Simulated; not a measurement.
**SnS4: one candidate of a structure search**

Aim: relax a trial structure of SnS4 and see where it ends.

Method: DFT PBE, scalar-relativistic, plane waves, PAW.

**1. Starting point**

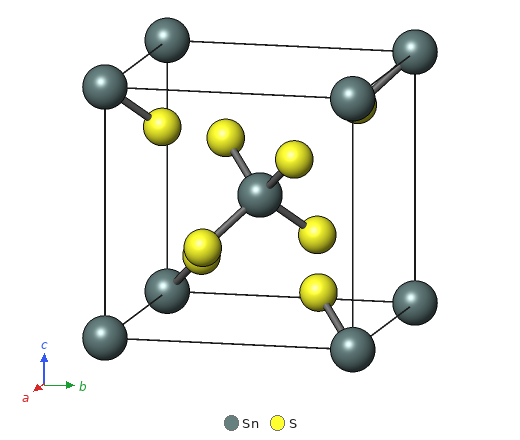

Start, viewed slightly off an axis; tin teal, sulfur yellow. Atoms on the faces are drawn again on the opposite ones. The cell drawn here is the conventional one.

Coordinates:

```
CELL_PARAMETERS angstrom
-3.27047 3.27047 3.27047
3.27047 -3.27047 3.27047
3.27047 3.27047 -3.27047
ATOMIC_POSITIONS crystal
Sn 0.00000 0.00000 0.00000
S 0.00000 0.63058 0.00000
S 0.36942 0.36942 0.36942
S 0.00000 0.00000 0.63058
S 0.63058 0.00000 0.00000
```

Recipe of the guess: species swapped into a database cell of GeF4 (I-43m, No. 217), with Sn on the Ge sites and S on the F sites. Lengths come from tabulated atomic sizes and are only a guess.

**2. A first look at the guess**

The input, input.yaml:

```yaml
crystal:
  lattice:
    - [-3.2704712, 3.2704712, 3.2704712]
    - [3.2704712, -3.2704712, 3.2704712]
    - [3.2704712, 3.2704712, -3.2704712]
  atoms:
    - { symbol: Sn, position: [0.0, 0.0, 0.0] }
    - { symbol: S, position: [0.0, 0.63058078, 0.0] }
    - { symbol: S, position: [0.36941922, 0.36941922, 0.36941922] }
    - { symbol: S, position: [0.0, 0.0, 0.63058078] }
    - { symbol: S, position: [0.63058078, 0.0, 0.0] }
basis:
  ecutwfc: 420
kpoints:
  mp_grid: { grid: [4, 4, 4] }
hamiltonian:
  xc: pbe
scf:
  occupations: { method: gaussian, width: 0.1 }
  lower_state_search: "off"
output:
  forces: true
  stress: true
  eigenvalues: true
```

Launch:

```console
$ dft run input.yaml --threads 1 --pin off --max-ram 2560MiB --backend cpu --events-out ev --progress --plain --runs-dir out
```

The log of the run, shortened:

```text
Warning: RAYON_NUM_THREADS=1 ignored (pool sized by the plan → 1); use --threads N
[...]
Pseudopotentials: kind: paw
Pseudopotential: Sn, paw, valence charge 14, recommended cutoff 420 eV (normal), Sn.paw
Pseudopotential: S, paw, valence charge 6, recommended cutoff 420 eV (normal), S.paw
Functional definition: PBE
[...]
Crystal: 5 atoms, lattice volume = 139.924 Å³
Basis set: ecut = 420 eV, 2731 PW (Γ), exchange–correlation on 80×80×80 points (8 copies of the dense FFT grid, shifted against one another)
Bands: 24, of which v1, the nominal top of the filled ones, is band 19 counted from 1 (18 counted from 0)
Symmetry: 24 space group operations
Space group: I-43m (ITA 217), of the structure as read, at distance tolerance 5.2e-5 Å
[...]
SCF converged after 6 iterations
Free energy (F): -9624.723500 eV
[...]
E sigma→0 (E₀):  -9624.691287 eV
Entropy (-TS):   -0.064426 eV (-12.885 meV/atom)
Fermi energy:    2.843203 eV
[...]
--- Forces (eV/Å), atoms counted from 1 ---
  atom   1  Sn     0.00000000     0.00000000     0.00000000
  atom   2  S     -4.36229866     4.36229866    -4.36229866
  atom   3  S      4.36229866     4.36229866     4.36229866
  atom   4  S     -4.36229866    -4.36229866     4.36229866
  atom   5  S      4.36229866    -4.36229866    -4.36229866
[...]
--- Stress (GPa, compression-positive) ---
       21.326669       0.000000      -0.000000
        0.000000      21.326669       0.000000
       -0.000000       0.000000      21.326669
  P = ⅓ Tr σ = 21.3267 GPa (213.267 kbar)
--- Band table (eV; the first three rows and the last of 8) ---
[... band rows left out ...]
[...]
```

Run time: 2.2 s. Hardware: 1 thread of Arm Neoverse V2, shared host; peak memory 0.32 GiB.

From the probe: pressure 21.3 GPa, largest force 7.56 eV/Å, gap on this mesh none (metal). A cheap, loose relaxation comes first.

(Continued in part 2 of 3.)
